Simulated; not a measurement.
# Sr2NbGaO6: a trial structure relaxed, part 2 of 3

Where does Sr2NbGaO6 go from the start given, structure listed in a database for this formula (Fm-3m, No. 225)?

DFT r2SCAN, scalar-relativistic, plane waves, PAW.

## (3) A loose first relaxation

input.yaml

```yaml
crystal:
  lattice:
    - [0.0, 4.000204, 4.000204]
    - [4.000204, 0.0, 4.000204]
    - [4.000204, 4.000204, 0.0]
  atoms:
    - { symbol: Sr, position: [0.25, 0.25, 0.25] }
    - { symbol: Sr, position: [0.75, 0.75, 0.75] }
    - { symbol: Nb, position: [0.0, 0.0, 0.0] }
    - { symbol: Ga, position: [0.5, 0.5, 0.5] }
    - { symbol: O, position: [0.749216, 0.250784, 0.250784] }
    - { symbol: O, position: [0.250784, 0.749216, 0.749216] }
    - { symbol: O, position: [0.250784, 0.250784, 0.749216] }
    - { symbol: O, position: [0.749216, 0.749216, 0.250784] }
    - { symbol: O, position: [0.250784, 0.749216, 0.250784] }
    - { symbol: O, position: [0.749216, 0.250784, 0.749216] }
basis:
  ecutwfc: 500
kpoints:
  mp_grid: { grid: [4, 4, 4] }
hamiltonian:
  xc: r2scan
scf:
  occupations: { method: gaussian, width: 0.1 }
  lower_state_search: "off"
output:
  forces: true
  stress: true
  eigenvalues: true
relax:
  adjacent_minimum: "off"
  f_tol: 0.04
  max_steps: 70
  cell: { stress_tol: 0.4 }
```

Run with:

```
$ dft run input.yaml --threads 1 --pin off --max-ram 2560MiB --backend cpu --events-out ev --progress --plain --runs-dir out
```

Log:

```text
Warning: RAYON_NUM_THREADS=1 ignored (pool sized by the plan → 1); use --threads N
Engine: dft, aarch64-unknown-linux-gnu
Pseudopotentials: kind: paw
Pseudopotential: Sr, paw, valence charge 10, recommended cutoff 500 eV (meta_gga), Sr.paw
Pseudopotential: Nb, paw, valence charge 13, recommended cutoff 500 eV (meta_gga), Nb.paw
Pseudopotential: Ga, paw, valence charge 13, recommended cutoff 500 eV (meta_gga), Ga.paw
Pseudopotential: O, paw, valence charge 6, recommended cutoff 500 eV (meta_gga), O.paw
Functional definition: r2SCAN
  parameter k0 = 0.174
  parameter k1 = 0.065
  parameter a1 = 4.9479
  exchange = r2scan_x(k0 = k0, k1 = k1, a1 = a1)
  correlation = r2scan_c
Crystal: 10 atoms, lattice volume = 128.020 Å³
Basis set: ecut = 500 eV, 3287 PW (Γ), exchange–correlation on 180×180×180 points (64 copies of the dense FFT grid, shifted against one another)
Bands: 51, of which v1, the nominal top of the filled ones, is band 41 counted from 1 (40 counted from 0)
Symmetry: 48 space group operations
Space group: Fm-3m (ITA 225), of the structure as read, at distance tolerance 5.0e-5 Å
k-points: 8 of 64
Non-local potential: Sr, projectors of the file, l = 0: 3, l = 1: 2, l = 2: 2
Non-local potential: Nb, projectors of the file, l = 0: 3, l = 1: 2, l = 2: 2, l = 3: 1
Non-local potential: Ga, projectors of the file, l = 0: 2, l = 1: 2, l = 2: 3, l = 3: 1
Non-local potential: O, projectors of the file, l = 0: 2, l = 1: 2, l = 2: 1
PAW form: soft (Blöchl's): semilocal exchange-correlation on the pseudo side does not see the compensation charge
PAW frozen core: Sr, regenerated for the run's functional (the file was generated under x = pbe(κ = 0.804, μ = 0.2195149727645171), c = pbe(β = 0.06672455060314922))
PAW frozen core: Nb, regenerated for the run's functional (the file was generated under x = pbe(κ = 0.804, μ = 0.2195149727645171), c = pbe(β = 0.06672455060314922))
PAW frozen core: Ga, regenerated for the run's functional (the file was generated under x = pbe(κ = 0.804, μ = 0.2195149727645171), c = pbe(β = 0.06672455060314922))
PAW frozen core: O, regenerated for the run's functional (the file was generated under x = pbe(κ = 0.804, μ = 0.2195149727645171), c = pbe(β = 0.06672455060314922))
PAW one-centre angular grid: Sr, 302 points (default); XC on 160 Gauss nodes
PAW one-centre angular grid: Nb, 590 points (default); XC on 160 Gauss nodes
PAW one-centre angular grid: Ga, 590 points (default); XC on 160 Gauss nodes
PAW one-centre angular grid: O, 302 points (default); XC on 160 Gauss nodes
Initial density: superposition of atomic densities (neutral atoms: chi_scale 0, normalization atom), corrected by the library's trained network
Initial wavefunctions: pseudopotential atomic-orbital guess
Functional: x = r2scan, c = r2scan; τ floored in thin density (d = 2e-4 eV/Å³)
SCF iter   1: F=-18889.456334 eV  HF=-18889.477922 eV  |F-HF|=2.16e-2  |Δ(HF+E_count)|=         —  Δρ=1.35e-2  dr2=3.08e-1  dr2_τ=4.37e-1  ethr=1.77e-3  ⟨swp⟩=9.8  Hψ=1992  notcnv=0  defer=1
preconditioner: auto → Resta (q_TF=auto, 2.533 Å⁻¹)  ε∞=4.1  [insulator: Δε(μ)=3.933 eV  Ē_g=15.527 eV  σ=0.100 eV  W_gap=1.00  n_scr=26 (ndim 8)  ℏωp=27.5 eV  f_vac=0.001  D(μ)=0.00/eV (n_scr^D=0)  ε∞_Penn≈4.1]
SCF iter   2: F=-18889.646166 eV  HF=-18889.650104 eV  |F-HF|=3.94e-3  |Δ(HF+E_count)|=   1.72e-1  Δρ=6.08e-3  dr2=1.74e-2  dr2_τ=1.49e-2  ethr=3.75e-4  ⟨swp⟩=2.4  Hψ=807  notcnv=0  defer=36
SCF iter   3: F=-18889.648934 eV  HF=-18889.650384 eV  |F-HF|=1.45e-3  |Δ(HF+E_count)|=   2.80e-4  Δρ=3.05e-3  dr2=5.98e-3  dr2_τ=4.79e-4  ethr=2.12e-5  ⟨swp⟩=3.0  Hψ=734  notcnv=0  defer=36
SCF iter   4: F=-18889.649576 eV  HF=-18889.649849 eV  |F-HF|=2.73e-4  |Δ(HF+E_count)|=   5.35e-4  Δρ=1.45e-3  dr2=1.02e-3  dr2_τ=1.33e-4  ethr=7.29e-6  ⟨swp⟩=2.6  Hψ=638  notcnv=0  defer=36
SCF iter   5: F=-18889.649719 eV  HF=-18889.649725 eV  |F-HF|=6.48e-6  |Δ(HF+E_count)|=   1.24e-4  Δρ=2.93e-4  dr2=5.25e-5  dr2_τ=5.35e-6  ethr=1.25e-6  ⟨swp⟩=2.2  Hψ=734  notcnv=0  defer=36
SCF iter   6: F=-18889.649854 eV  HF=-18889.649857 eV  |F-HF|=3.31e-6  |Δ(HF+E_count)|=   1.32e-4  Δρ=6.92e-5  dr2=3.63e-6  dr2_τ=3.70e-7  ethr=6.41e-8  ⟨swp⟩=3.0  Hψ=769  notcnv=0  defer=36
SCF iter   7: F=-18889.649857 eV  HF=-18889.649857 eV  |F-HF|=7.90e-8  |Δ(HF+E_count)|=   4.53e-7  Δρ=1.56e-5  dr2=3.04e-7  dr2_τ=4.57e-8  ethr=4.43e-9  ⟨swp⟩=2.0  Hψ=617  notcnv=0  defer=36
SCF iter   8: F=-18889.649857 eV  HF=-18889.649857 eV  |F-HF|=3.95e-9  |Δ(HF+E_count)|=   6.42e-8  Δρ=4.76e-6  dr2=2.55e-8  dr2_τ=3.50e-9  ethr=1.22e-10  ⟨swp⟩=12.9  Hψ=2089  notcnv=0
SCF 1 converged in 8 iterations: F = -18889.649857 eV  dr2 = 2.55e-8
relax step   1: F+E_penalty+E_count = -18889.64985665 eV  Δ(F+E_penalty+E_count) = +0.000e0 eV  max|allowed force component| = 4.124e-1 eV/Å  Δτ_max = 0.0000 Å  P = -7.198 GPa  Ω = 128.020 Å³  (8 SCF iters, dr2 threshold 1.00e-7 eV, accepted)
Crystal: 10 atoms, lattice volume = 122.310 Å³
Basis set: ecut = 500 eV, 3119 PW (Γ), exchange–correlation on 180×180×180 points (64 copies of the dense FFT grid, shifted against one another)
Initial density: handed on by an earlier stage of this run
Initial wavefunctions: those handed on with the density
iter 1 solved again at ethr=2.55e-5 eV; its pass at ethr=3.10e-3 eV (dr2=2.09e-2 eV) is discarded
SCF iter   1: F=-18889.754780 eV  HF=-18889.647388 eV  |F-HF|=1.07e-1  |Δ(HF+E_count)|=         —  Δρ=5.26e-3  dr2=2.11e-2  dr2_τ=1.68e-1  ethr=2.55e-5  ⟨swp⟩=1.6  Hψ=2161  notcnv=0
preconditioner: auto → Resta (q_TF=auto, 2.552 Å⁻¹)  ε∞=4.2  [insulator: Δε(μ)=3.909 eV  Ē_g=15.714 eV  σ=0.100 eV  W_gap=1.00  n_scr=26 (ndim 8)  ℏωp=28.1 eV  f_vac=0.000  D(μ)=0.00/eV (n_scr^D=0)  ε∞_Penn≈4.2]
SCF iter   2: F=-18889.766133 eV  HF=-18889.766251 eV  |F-HF|=1.18e-4  |Δ(HF+E_count)|=   1.19e-1  Δρ=2.41e-3  dr2=4.10e-3  dr2_τ=3.97e-4  ethr=2.55e-5  ⟨swp⟩=2.0  Hψ=848  notcnv=0
SCF iter   3: F=-18889.766707 eV  HF=-18889.766789 eV  |F-HF|=8.19e-5  |Δ(HF+E_count)|=   5.38e-4  Δρ=7.73e-4  dr2=4.28e-4  dr2_τ=6.13e-5  ethr=5.00e-6  ⟨swp⟩=2.0  Hψ=583  notcnv=0
SCF iter   4: F=-18889.766903 eV  HF=-18889.767026 eV  |F-HF|=1.23e-4  |Δ(HF+E_count)|=   2.36e-4  Δρ=3.70e-4  dr2=1.44e-4  dr2_τ=1.89e-5  ethr=5.22e-7  ⟨swp⟩=2.6  Hψ=770  notcnv=0
SCF iter   5: F=-18889.766998 eV  HF=-18889.766994 eV  |F-HF|=3.12e-6  |Δ(HF+E_count)|=   3.13e-5  Δρ=1.02e-4  dr2=8.41e-6  dr2_τ=1.03e-6  ethr=1.75e-7  ⟨swp⟩=2.0  Hψ=616  notcnv=0
SCF iter   6: F=-18889.766999 eV  HF=-18889.766999 eV  |F-HF|=1.02e-7  |Δ(HF+E_count)|=   4.48e-6  Δρ=2.58e-5  dr2=5.18e-7  dr2_τ=1.14e-7  ethr=1.22e-9  ⟨swp⟩=7.2  Hψ=2189  notcnv=0
SCF 2 converged in 6 iterations: F = -18889.766999 eV  dr2 = 5.18e-7
relax step   2: F+E_penalty+E_count = -18889.76699877 eV  Δ(F+E_penalty+E_count) = -1.171e-1 eV  max|allowed force component| = 3.284e-1 eV/Å  Δτ_max = 0.0105 Å  P = +1.349 GPa  Ω = 122.310 Å³  energy of the carried Pulay correction = +2.713e-3 eV  (6 SCF iters, dr2 threshold 1.00e-6 eV, accepted)
Crystal: 10 atoms, lattice volume = 123.047 Å³
iter 1 solved again at ethr=1.19e-6 eV; its pass at ethr=3.10e-3 eV (dr2=9.76e-4 eV) is discarded
SCF iter   1: F=-18889.775074 eV  HF=-18889.772503 eV  |F-HF|=2.57e-3  |Δ(HF+E_count)|=         —  Δρ=9.72e-4  dr2=1.03e-3  dr2_τ=1.35e-2  ethr=1.19e-6  ⟨swp⟩=2.2  Hψ=1944  notcnv=0
preconditioner: auto → Resta (q_TF=auto, 2.550 Å⁻¹)  ε∞=4.2  [insulator: Δε(μ)=3.820 eV  Ē_g=15.597 eV  σ=0.100 eV  W_gap=1.00  n_scr=26 (ndim 8)  ℏωp=28.0 eV  f_vac=0.001  D(μ)=0.00/eV (n_scr^D=0)  ε∞_Penn≈4.2]
SCF iter   2: F=-18889.775627 eV  HF=-18889.775666 eV  |F-HF|=3.90e-5  |Δ(HF+E_count)|=   3.16e-3  Δρ=4.94e-4  dr2=1.65e-4  dr2_τ=1.54e-5  ethr=1.19e-6  ⟨swp⟩=2.0  Hψ=736  notcnv=0
SCF iter   3: F=-18889.775655 eV  HF=-18889.775672 eV  |F-HF|=1.72e-5  |Δ(HF+E_count)|=   5.61e-6  Δρ=1.93e-4  dr2=2.95e-5  dr2_τ=9.63e-6  ethr=2.02e-7  ⟨swp⟩=2.0  Hψ=685  notcnv=0
SCF iter   4: F=-18889.775671 eV  HF=-18889.775671 eV  |F-HF|=4.49e-7  |Δ(HF+E_count)|=   1.51e-6  Δρ=6.20e-5  dr2=2.98e-6  dr2_τ=6.24e-7  ethr=3.60e-8  ⟨swp⟩=2.0  Hψ=545  notcnv=0
SCF iter   5: F=-18889.775672 eV  HF=-18889.775672 eV  |F-HF|=5.16e-8  |Δ(HF+E_count)|=   1.08e-6  Δρ=2.02e-5  dr2=3.62e-7  dr2_τ=2.99e-8  ethr=1.22e-9  ⟨swp⟩=7.4  Hψ=1781  notcnv=0
SCF 3 converged in 5 iterations: F = -18889.775672 eV  dr2 = 3.62e-7
relax step   3: F+E_penalty+E_count = -18889.77567170 eV  Δ(F+E_penalty+E_count) = -8.673e-3 eV  max|allowed force component| = 1.868e-2 eV/Å  Δτ_max = 0.0062 Å  P = -0.166 GPa  Ω = 123.047 Å³  energy of the carried Pulay correction = +2.356e-3 eV  (5 SCF iters, dr2 threshold 1.00e-6 eV, accepted)
Initial wavefunctions: pseudopotential atomic-orbital guess (no wavefunctions were taken with the density)
iter 1 solved again at ethr=7.42e-7 eV; its pass at ethr=3.10e-3 eV (dr2=6.08e-4 eV) is discarded
SCF iter   1: F=-18889.772932 eV  HF=-18889.772927 eV  |F-HF|=4.13e-6  |Δ(HF+E_count)|=         —  Δρ=1.27e-4  dr2=2.55e-6  dr2_τ=9.35e-6  ethr=7.42e-7  ⟨swp⟩=3.6  Hψ=3109  notcnv=0
preconditioner: auto → Resta (q_TF=auto, 2.550 Å⁻¹)  ε∞=4.2  [insulator: Δε(μ)=3.814 eV  Ē_g=15.601 eV  σ=0.100 eV  W_gap=1.00  n_scr=26 (ndim 8)  ℏωp=28.0 eV  f_vac=0.001  D(μ)=0.00/eV (n_scr^D=0)  ε∞_Penn≈4.2]
SCF iter   2: F=-18889.773065 eV  HF=-18889.773064 eV  |F-HF|=9.26e-7  |Δ(HF+E_count)|=   1.37e-4  Δρ=6.79e-5  dr2=8.74e-7  dr2_τ=5.90e-7  ethr=3.11e-9  ⟨swp⟩=2.2  Hψ=738  notcnv=0
SCF iter   3: F=-18889.773065 eV  HF=-18889.773065 eV  |F-HF|=9.76e-8  |Δ(HF+E_count)|=   1.05e-6  Δρ=8.78e-6  dr2=6.52e-8  dr2_τ=1.75e-8  ethr=1.07e-9  ⟨swp⟩=2.0  Hψ=637  notcnv=0
SCF iter   4: F=-18889.773065 eV  HF=-18889.773065 eV  |F-HF|=1.73e-9  |Δ(HF+E_count)|=   2.69e-8  Δρ=2.17e-6  dr2=4.60e-9  dr2_τ=4.18e-10  ethr=7.80e-12  ⟨swp⟩=6.5  Hψ=2127  notcnv=0
SCF 4 converged in 4 iterations: F = -18889.773065 eV  dr2 = 4.60e-9
relax step   4: F+E_penalty+E_count = -18889.77306500 eV  Δ(F+E_penalty+E_count) = +2.607e-3 eV  max|allowed force component| = 1.868e-2 eV/Å  Δτ_max = 0.0000 Å  P = -0.153 GPa  Ω = 123.047 Å³  stress off target by 1.53e-1 GPa  SCF on the basis re-selected at this cell (its energy is not comparable with the rows above)  (4 SCF iters)
basis re-selected at this cell: Δ(F+E_penalty+E_count) = +2.607e-3 eV, ΔP = +0.013 GPa vs the last step (what re-selecting the basis moved, of the pressure what is left beyond the Pulay correction that the steps carried, after the strain that the cell walked since its last selection, with what the two solves' SCF thresholds leave and, on support functions, any second-order correction that the steps lacked; it is no measure of the basis error at this ecutwfc). This SCF's stress stands 1.53e-1 GPa from its target on what of the cell is left free (relax.cell.stress_tol is 4.00e-1 GPa) and its largest allowed force component is 1.87e-2 eV/Å (relax.f_tol is 4.00e-2 eV/Å): within both
SCF converged after 4 iterations
Free energy (F): -18889.773065 eV
Harris-Foulkes:  -18889.773065 eV  (|F-HF|=1.73e-9)
Internal energy: -18889.773065 eV  (E = F + TS)
E sigma→0 (E₀):  -18889.773065 eV
Fermi energy:    11.491095 eV
--- Per-component energies (eV) ---
  E_band       = -263.534910
  E_kinetic    = 2066.855320
  E_local      = -5788.664251  (includes V_loc(G=0)·N_el)
  E_nonlocal   = 1237.274078
  E_hartree    = 2146.184893
  E_xc         = -1004.608389
  E_vxc        = -1291.943357  (∫ρ·V_xc dr)
  E_paw        = -11495.658930  (= ΣΔE_a)
  E_vpaw       = -856.608824  (= ΣTr[D̂ρ^β])
  E_aug_tail   = 0.006049  (compensation charges beyond the density's cutoff)
  E_vtau       = 77.172322  (kinetic-family band-sum trace: ∫τ·v_τ [+ j·A + Jᵃ·Aᵃ] dr)
  E_ewald      = -6049.832616
  E_core_change = -1.329219  (= ΣΔE_core)
  E_smearing   = -0.000000  (= −TS)
  E_closure    = -0.000000  (closes the sum)
  Σ components = -18889.773065   (vs F -18889.773065, Δ=0.00e0)
--- Forces (eV/Å), atoms counted from 1 ---
  atom   1  Sr    -0.00000000    -0.00000000     0.00000000
  atom   2  Sr     0.00000000     0.00000000     0.00000000
  atom   3  Nb     0.00000000    -0.00000000    -0.00000000
  atom   4  Ga     0.00000000    -0.00000000    -0.00000000
  atom   5  O      0.01868096     0.00000000    -0.00000000
  atom   6  O     -0.01868096    -0.00000000     0.00000000
  atom   7  O      0.00000000     0.00000000     0.01868096
  atom   8  O     -0.00000000    -0.00000000    -0.01868096
  atom   9  O      0.00000000     0.01868096     0.00000000
  atom  10  O      0.00000000    -0.01868096     0.00000000
  max |Σ_I F_I| component: 1.73e-17 eV/Å
--- Stress (GPa, compression-positive) ---
       -0.153140      -0.000000      -0.000000
       -0.000000      -0.153140      -0.000000
       -0.000000      -0.000000      -0.153140
  P = ⅓ Tr σ = -0.1531 GPa (-1.531 kbar)
--- Band table (eV; the first three rows and the last of 8) ---
  k-point 0: bands = ["-46.7953", "-24.2429", "-24.1902", "-22.2756", "-22.2756", "-22.2756", "-9.0513", "-8.1127", "-8.1127", "-7.5711", "-7.5711", "-7.5711", "-5.8547", "-5.8547", "-5.8547", "-5.6128", "-5.6128", "-5.6128", "-3.2486", "-3.2486", "-3.2486", "-3.1526", "-3.1526", "3.0141", "5.9361", "5.9361", "5.9361", "6.1309", "6.1309", "6.1309", "6.3079", "6.3079", "8.3846", "8.3846", "8.3846", "8.9407", "8.9407", "8.9407", "9.5842", "9.5842", "9.5842", "13.3979", "13.3979", "13.3979", "15.5538", "15.5538", "15.8175", "16.9710", "16.9710", "16.9710", "18.2912"]
  k-point 1: bands = ["-46.7953", "-24.2362", "-24.1975", "-22.2757", "-22.2757", "-22.2738", "-8.9614", "-8.1674", "-8.1674", "-7.9818", "-7.6049", "-7.6049", "-5.7486", "-5.7486", "-5.5917", "-5.5917", "-5.5634", "-5.4688", "-3.2567", "-3.2511", "-3.2511", "-3.0766", "-3.0766", "3.4769", "5.1298", "5.1298", "5.4288", "6.0373", "6.0373", "6.0714", "7.3746", "7.3746", "7.9080", "7.9080", "8.0269", "8.5420", "8.9962", "8.9962", "9.2055", "9.2055", "9.3916", "13.5811", "13.6564", "13.6564", "16.2823", "16.2823", "16.6953", "17.4415", "17.4415", "17.4738", "18.5150"]
  k-point 2: bands = ["-46.7953", "-24.2192", "-24.2151", "-22.2758", "-22.2758", "-22.2720", "-8.6276", "-8.5762", "-8.2207", "-8.2207", "-7.6334", "-7.6334", "-5.6110", "-5.6110", "-5.6096", "-5.6096", "-5.3294", "-5.3187", "-3.2663", "-3.2537", "-3.2537", "-2.9963", "-2.9963", "4.2154", "4.6846", "4.6846", "4.7543", "6.1899", "6.1899", "6.3280", "6.8001", "7.3226", "7.3226", "8.1325", "8.1325", "8.6766", "8.6766", "8.8944", "9.0043", "9.1119", "9.1119", "13.7345", "13.8293", "13.8293", "17.4679", "17.4679", "17.6589", "17.7062", "17.7062", "17.7410", "18.0085"]
  k-point 7: bands = ["-46.7953", "-24.2173", "-24.2173", "-22.2768", "-22.2728", "-22.2728", "-8.9492", "-8.6963", "-8.1262", "-7.7688", "-7.7528", "-7.7528", "-5.5486", "-5.5483", "-5.4613", "-5.4613", "-5.3227", "-5.3000", "-3.2627", "-3.2627", "-3.2574", "-3.1521", "-3.0478", "3.0737", "4.7596", "5.5386", "5.5386", "6.4882", "6.5657", "6.5657", "6.8360", "7.5123", "7.5761", "7.5761", "7.9808", "8.0741", "8.0741", "8.1177", "8.3567", "9.0254", "9.0254", "13.9072", "13.9072", "14.4236", "15.6790", "17.8648", "17.8648", "18.2222", "18.4416", "18.5064", "18.5064"]
--- Relaxed structure (3 steps of the walk, 3 accepted, 1 SCFs on fresh bases) ---
  F+E_penalty+E_count = -18889.77306500 eV   max|allowed force component| = 1.868e-2 eV/Å   (the final SCF, on the basis selected at the relaxed cell)
  cell:  # Å, volume = 123.0474 Å³
    - [-7.643058049343385e-35, 3.9477304212965967, 3.9477304212965967]
    - [3.9477304212965967, -4.331066227961251e-34, 3.9477304212965967]
    - [3.9477304212965967, 3.9477304212965967, 4.276423536147513e-50]
  atoms:
    - { symbol: Sr, position: [0.25, 0.25, 0.25] }
    - { symbol: Sr, position: [0.75, 0.75, 0.75] }
    - { symbol: Nb, position: [4.3365875239782614e-20, -1.300976257193487e-19, 2.8287096058187527e-34] }
    - { symbol: Ga, position: [0.5, 0.5, 0.5] }
    - { symbol: O, position: [0.7497481591358424, 0.2502518408641576, 0.25025184086415764] }
    - { symbol: O, position: [0.2502518408641575, 0.7497481591358425, 0.7497481591358426] }
    - { symbol: O, position: [0.2502518408641576, 0.2502518408641576, 0.7497481591358424] }
    - { symbol: O, position: [0.7497481591358425, 0.7497481591358425, 0.2502518408641575] }
    - { symbol: O, position: [0.2502518408641576, 0.7497481591358424, 0.25025184086415764] }
    - { symbol: O, position: [0.7497481591358425, 0.2502518408641575, 0.7497481591358426] }
```

Run time: 42 s. Hardware: 1 thread of Arm Neoverse V2, shared host; peak memory 0.82 GiB.

The steps of the relaxation:

```csv
step,E - E(step 1) (eV/cell),largest force component (eV/Å),pressure (GPa),volume (Å³)
1,0.0000,0.4124,-7.20,128.02
2,-0.1171,0.3284,1.35,122.31
3,-0.1258,0.0187,-0.17,123.05
4,-0.1232,0.0187,-0.15,123.05
```

Step 1 is the start. Step 4 repeats the geometry before it on a plane-wave basis chosen anew for that cell, so its energy need not be comparable with the rows above.

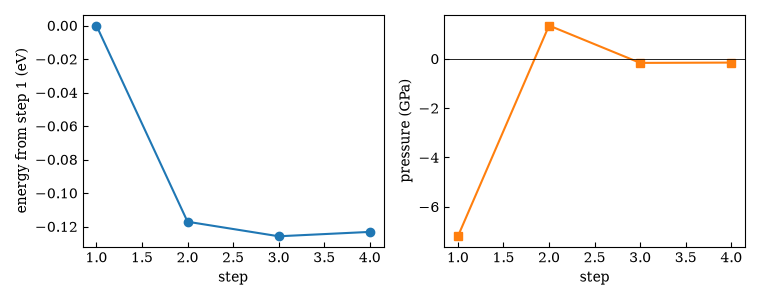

Energy and pressure along the relaxation.

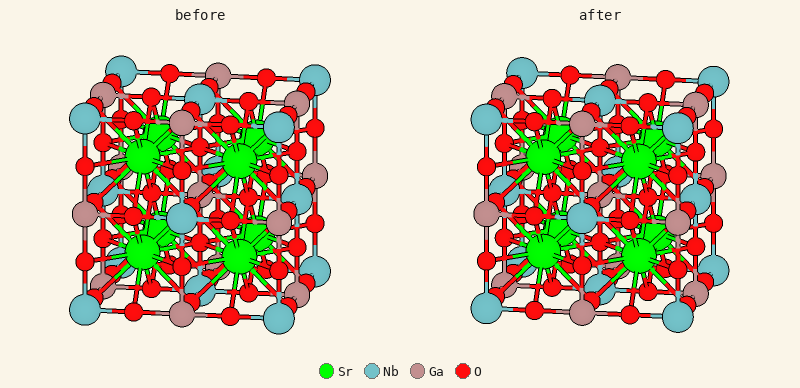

The structure before (left) and after (right) the relaxation, drawn at the same scale. The change is too small to see at this scale.

Lengths and angles in the start's conventional setting:

|  | before | after | change |
| --- | --- | --- | --- |
| a (Å) | 8.000 | 7.895 | -1.3 % |
| b (Å) | 8.000 | 7.895 | -1.3 % |
| c (Å) | 8.000 | 7.895 | -1.3 % |
| volume (Å³/atom) | 12.80 | 12.30 | -3.9 % |
| shortest distance (Å) | 1.994 | 1.972 | -1.1 % |
| space group (0.01 Å) | Fm-3m | Fm-3m | same |

The run keeps the 48 symmetry operations of the start, so it could not have lowered the symmetry.

(Continued in part 3 of 3.)
